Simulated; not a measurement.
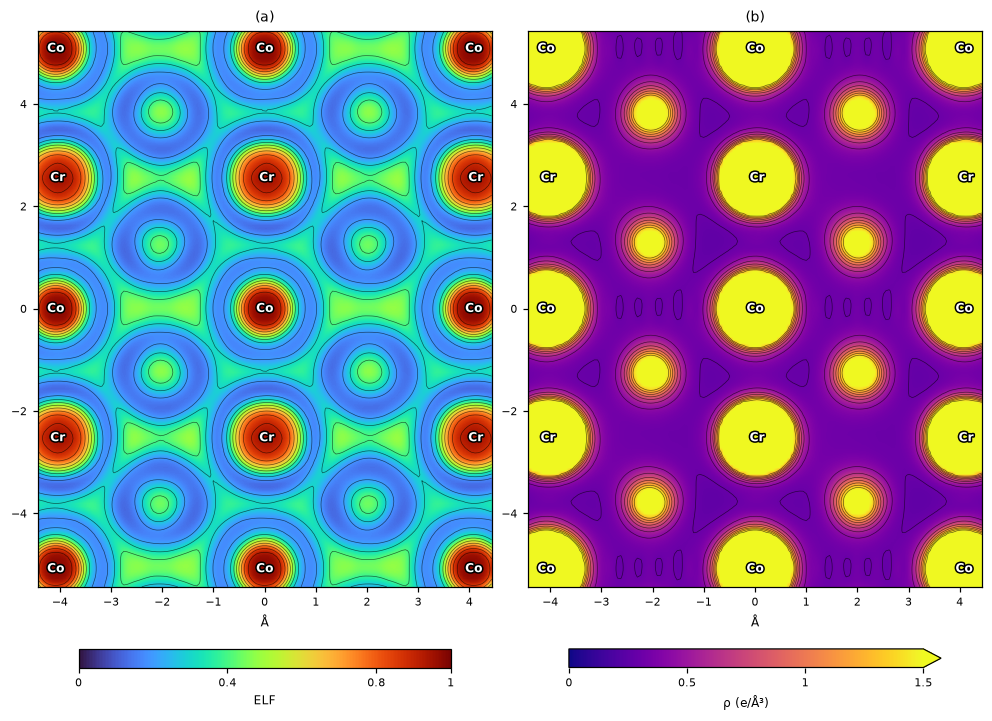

Figure 1: Cr3Co. (a) electron localisation function; (b) valence charge density (pseudo) on the (010) plane of the conventional cell.

Space group P1; a structure from a database of computed crystals, not necessarily the ambient phase; changed on purpose from its base cell (atoms moved at random by about 0.05 A); not relaxed (largest force 0.7 eV/Å); the program warned that a starting moment wasn't kept; spin-polarised, but the moments vanished.

Method: Kohn-Sham DFT of a periodic cell, PBE, built-in PAW.

The density is the valence pseudo-density of a PAW calculation; it isn't the true density close to the nuclei.

**What do the fields say about this system?**

Atoms in the plane: Co and Cr.
Atoms just off the plane (Cr, 0.7 Å away) can leave unmarked features too.
Cr–Co (2.53 Å): ρ at the midpoint is about 0.35 e/Å³; the ELF is about 0.30 at the midpoint; no localised pair shows between them.
Between the atoms the lowest density in this plane is 0.26 e/Å³.
The features right at Co and Cr lie inside the PAW spheres, where the map follows smoothed inner orbitals and isn't to be read closely.

Cost: the PBE single point behind this (8 atoms in its input) took 4.2 min of wall time on 4 threads of Arm Neoverse V1, with a peak memory of 1.6 GiB. Command: `dft run input.yaml --threads 4 --pin off --max-ram 10240MiB --backend cpu --events-out ev --progress --plain --runs-dir out`. The host was shared, and the program was a development build.
